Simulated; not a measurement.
**C$_{2}$H$_{5}$BN (charge +1): single-point calculation**

The run: single-point calculation of C$_{2}$H$_{5}$BN, charge +1. Method and program: RHF-CCSD(T), frozen core/def2-TZVPP.

The geometry comes from this level: PBE0-D4/def2-TZVP.

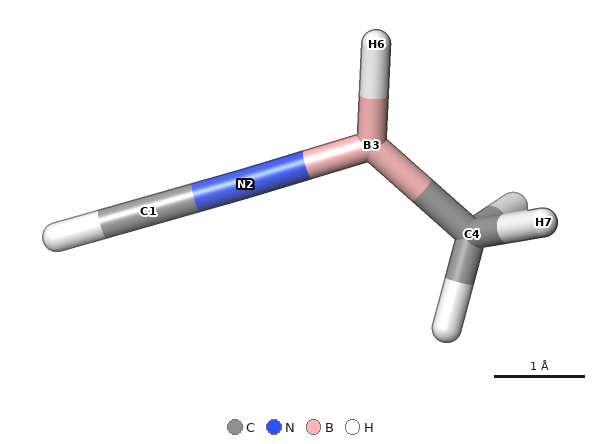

The structure (stick view, seen at a tilt; atoms are numbered from 1 in the order of the input). Bond lengths as drawn: B–C 1.52 Å, B–H 1.19 Å, B–N 1.51 Å, C–H 1.08 to 1.11 Å and C–N 1.14 Å.

## Input file
```yaml
crystal:
  periodic: [false, false, false]
  atoms:
    - {symbol: C, position_ang: [-1.687051, 0.258583, 1.541411]}
    - {symbol: N, position_ang: [-0.725440, 0.313397, 0.936339]}
    - {symbol: B, position_ang: [0.568534, 0.396902, 0.158116]}
    - {symbol: C, position_ang: [0.737841, -0.476139, -1.072782]}
    - {symbol: H, position_ang: [-2.599678, 0.207566, 2.115794]}
    - {symbol: H, position_ang: [1.302290, 1.207577, 0.616653]}
    - {symbol: H, position_ang: [1.775606, -0.803245, -1.182694]}
    - {symbol: H, position_ang: [0.578778, 0.207566, -1.927959]}
    - {symbol: H, position_ang: [0.049119, -1.312207, -1.184878]}
basis:
  gaussian: {orbitals: def2-TZVPP}
total_charge: 1
correlation: {method: ccsd_t}
```

Run on 2 threads of Arm Neoverse V1, 23 GiB of memory available, shared host.

Command:
```bash
dft run in.yaml --threads 2 --pin off --events-out ev --progress --plain --max-ram 4352MiB
```

## The program's output
```
Functional definition: HF
  name "HF"
  cite "Fock, Z. Phys. 61, 126 (1930) doi:10.1007/BF01340294"
  parent pbe
  exchange = exact_x
  correlation = 0
1143 factors; integrals over basis functions are off by at most 1.0e-3 eV
mean field evaluation 1: about -4281.9116 eV, gradient 5.2e1 eV
mean field evaluation 2: about -4281.9179 eV, gradient 5.2e1 eV
mean field evaluation 4: about -4287.8839 eV, gradient 6.4e0 eV
mean field evaluation 8: about -4287.9972 eV, gradient 2.7e-1 eV
mean field evaluation 16: about -4287.9794 eV, gradient 2.0e0 eV
mean field -4287.99782933 eV, -157.5810137186 hartree, gradient 3.2e-6 eV, S^2 0.000000; 0 other end points of the search recorded, 0 dependent functions left out
4 core orbitals not correlated: weight in the atoms' cores, before any rotation towards them, 1.000 or more for the frozen orbitals, at most 0.000 for the correlated occupied ones
reference -4287.99782933 eV, -157.5810137186 hartree; 10, 10 occupied and 180, 180 virtual orbitals, 1143 factors
second order -16.23552369 eV of doubles, -0.00000000 eV of singles
cycle   1  -16.45747256 eV  change   -2.2e-1 eV  update   9.7e-2
cycle   2  -16.93137309 eV  change   -4.7e-1 eV  update   3.0e-2
cycle   3  -17.04303772 eV  change   -1.1e-1 eV  update   1.5e-2
cycle   4  -17.03779981 eV  change    5.2e-3 eV  update   4.1e-3
cycle   5  -17.03966993 eV  change   -1.9e-3 eV  update   1.9e-3
cycle   6  -17.04002094 eV  change   -3.5e-4 eV  update   4.9e-4
cycle   7  -17.03989358 eV  change    1.3e-4 eV  update   2.2e-4
cycle   8  -17.03986077 eV  change    3.3e-5 eV  update   7.3e-5
cycle   9  -17.03984190 eV  change    1.9e-5 eV  update   3.0e-5
cycle  10  -17.03982173 eV  change    2.0e-5 eV  update   1.0e-5
```

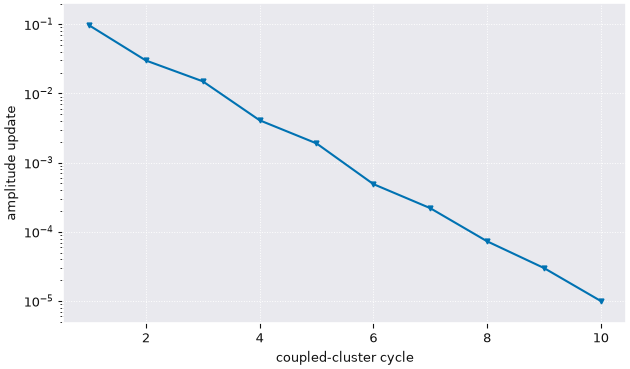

Convergence of the coupled-cluster equations: amplitude update against the coupled-cluster cycle. The residual falls at every step.

```
perturbative correction -0.74330131 eV, -0.0273158194 hartree
Total energy: -4305.78095237 eV, -158.2345314365 hartree
```

## Key numbers

```csv
quantity,value
outcome,converged
total energy,−4305.7810 eV
mean-field energy,−4287.9978 eV
CCSD correlation,−17.0398 eV
(T) correction,−0.7433 eV
T1 diagnostic,0.013
SCF solution under orbital rotations,stable
wall time,48 s (CPU time 94 s)
peak memory,2.3 GiB
```
